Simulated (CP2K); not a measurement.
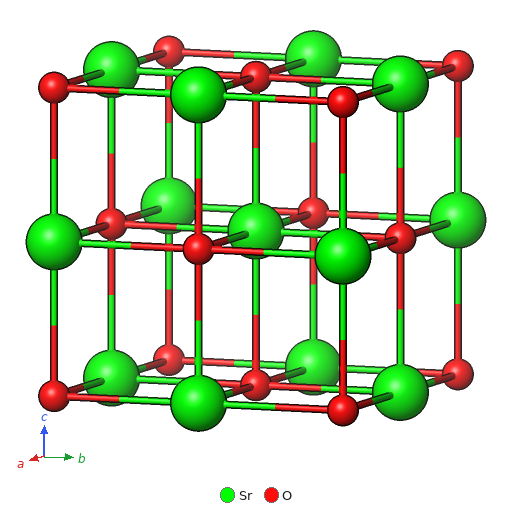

System: SrO, space group Fm-3m (No. 225). The picture shows the conventional cell.

Structure:
```cif
data_structure
_symmetry_space_group_name_H-M 'P 1'
_symmetry_Int_Tables_number 1
_cell_length_a 3.6293
_cell_length_b 3.6293
_cell_length_c 3.6293
_cell_angle_alpha 60.000
_cell_angle_beta 60.000
_cell_angle_gamma 60.000
_cell_volume 33.80
loop_
_atom_site_label
_atom_site_type_symbol
_atom_site_fract_x
_atom_site_fract_y
_atom_site_fract_z
_atom_site_occupancy
Sr1 Sr 0.50000 0.50000 0.50000 1
O1 O 0.00000 0.00000 0.00000 1
```

Calculation (CP2K 2026.2): DFT in Gaussian orbitals with a plane-wave density, no spin polarisation; energies at scaled volumes of the given cell, shape and fractions fixed, counted from the fit's minimum, third-order Birch-Murnaghan fit. Level: PBE.

- k mesh: 9×9×9
- occupations: Fermi–Dirac
- smearing width: 0.05 eV
- potentials: GTH PBE with UZH TZVP basis
- density cutoff: 8163 eV
- program settings: ngrids 4, basis sets Sr TZVP-MOLOPT-PBE-GTH-q10, basis sets O TZVP-MOLOPT-PBE-GTH-q6, cutoff ry 600 Ry, rel cutoff ry 60 Ry

What does the calculation give for the energy and pressure against volume? The volume takes the values 15.89, 16.23, 16.56, 16.90, 17.24, 17.58, 17.92 Å³/atom.

A third-order Birch–Murnaghan fit gives V0 = 17.77 Å³/atom, B0 = 83.9 GPa and B′ = 4.4. The energy falls from 63.92 meV/atom at volume 15.89 Å³/atom to 0.27 meV/atom at 17.92 Å³/atom. The pressure falls from 12.01 GPa at volume 15.89 Å³/atom to −0.61 GPa at 17.92 Å³/atom, and changes sign near 17.79 Å³/atom.

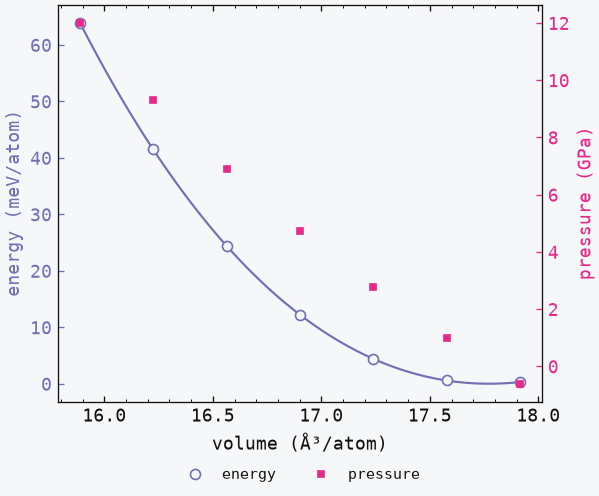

The PBE equation of state behind this (2 atoms in its input) took 5.4 min on one thread of Arm Neoverse V1. The host was shared, so the time is rough.
